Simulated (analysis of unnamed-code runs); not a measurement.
# S_F in LiF: formation energy and charge states

S on an F site (S_F) in LiF (Fm3̄m), in a supercell of 54 atoms. The energies are PBEsol results of SIESTA. Formation energies are given with chemical potentials of the pure elements. For F that is the F-rich limit. Other conditions shift all charge states alike, by an amount that depends on the compounds of S too. Each straight piece belongs to one charge state, whose charge is the slope; dots mark the transition levels.

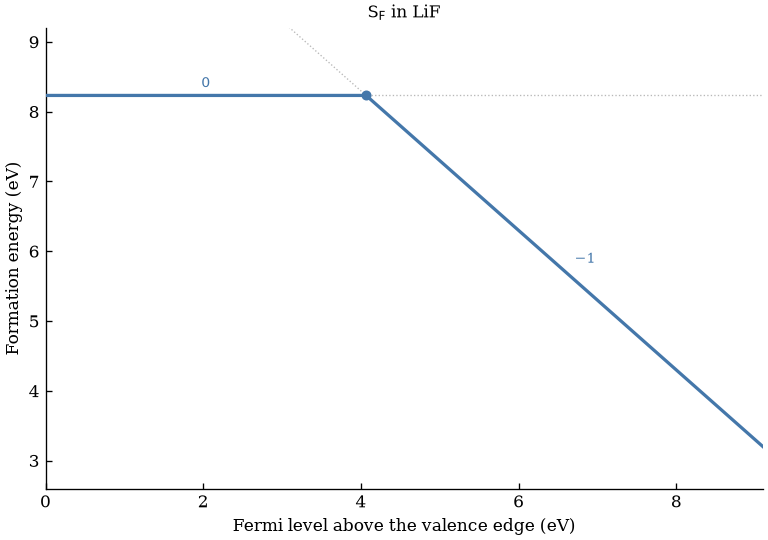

From the valence edge to the conduction edge the lowest charge state goes 0 → −1. The transition level is ε(0/−1) = 4.07 eV, counted from the valence edge.

Charge states from 0 to −1 were run. The corrections for finite cell size reach 0.51 eV. PBEsol gives a gap of 9.10 eV, probably less than the measured one, and it can misplace deep levels by an eV or more. S is taken from the pure element. If one of its compounds is more stable under these conditions, the defect costs more, by the same amount in every charge state. Whether LiF takes this structure at room conditions isn't tested here.

Unless a measurement is named, the values are calculated.

Wall times in the study that this comes from, which may hold more runs than are used here (SIESTA, basis DZP), all on 1 thread of Intel Xeon Platinum 8259CL at 2.50GHz (Skylake/Cascade Lake), shared host:

| run | level | formula | atoms | charge | runs | wall time |
| --- | --- | --- | --- | --- | --- | --- |
| SCF | PBEsol | LiF | 2 | 0 | 2 | 49 to 63 s each |
| SCF | PBEsol | LiF | 54 | 0 | 2 | 7 to 9.1 min each |
| relaxation | PBEsol | Li27SF26 | 54 | -1 | 1 | 52 min |
| relaxation | PBEsol, spin-polarised | Li27SF26 | 54 | 0 | 1 | 1.9 h |
| SCF | PBEsol | Li27SF26 | 54 | -1 | 1 | 9.3 min |
| SCF | PBEsol, spin-polarised | Li27SF26 | 54 | 0 | 1 | 19 min |
